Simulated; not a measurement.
# Which transitions make the dielectric constant of Cu₂O?

Cuprite (Cu₂O) in the cubic space group Pn3̄m, with a = 4.260 Å. The program computed the response with r²SCAN, from independent transitions between the bands, on a mesh of 6 × 6 × 6 k-points, with Gaussian lines of 0.17 eV full width.

All transitions between bands add to the electrons' share of the dielectric constant, ε∞, each weighted by the inverse of its energy.

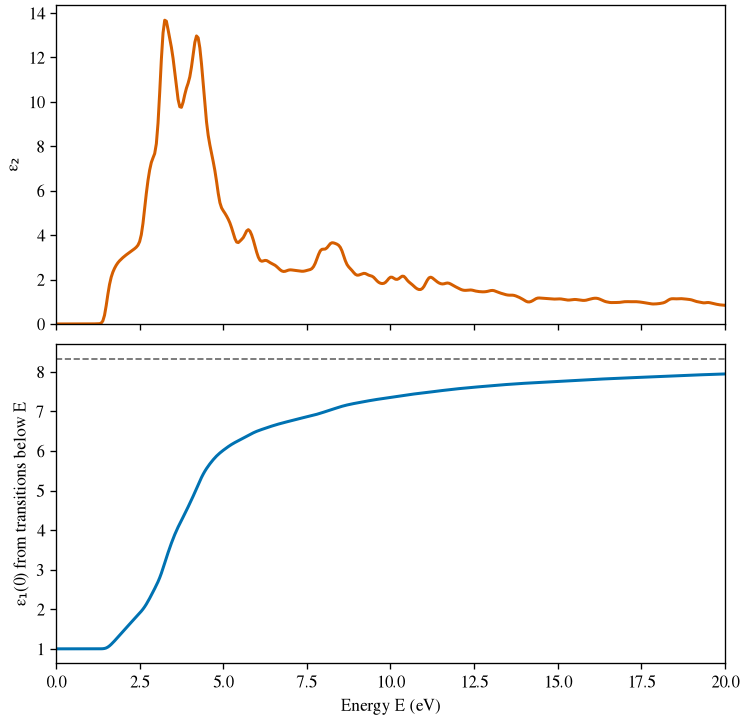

The lower curve adds up the transitions by ε₁(0) = 1 + (2/π) ∫ ε₂(E)/E dE, from zero to the energy on the axis. The dashed line marks where the run's own curve of ε₁ starts, 8.33. Half of what exceeds 1 is reached at 4.0 eV; transitions above 8 eV add 1.35. The integral ends at 7.95, so a small part comes from transitions beyond the plot. Weighted with E instead of 1/E, the same integral counts electrons: up to 20 eV it comes to 6.8 electrons for each Cu₂O.

Without local fields ε∞ as a rule comes out larger than with them. Excitons are missing, so measured absorption is stronger near its onset. r²SCAN as a rule gives too small a gap, and with it too large a dielectric constant.

Run time: 67 s on 4 threads of Arm Neoverse N1, shared host (SCF and optical response, r2SCAN, Cu2O, 6 atoms, k-mesh 5×5×5, cutoff 500 eV, dense mesh 6×6×6).
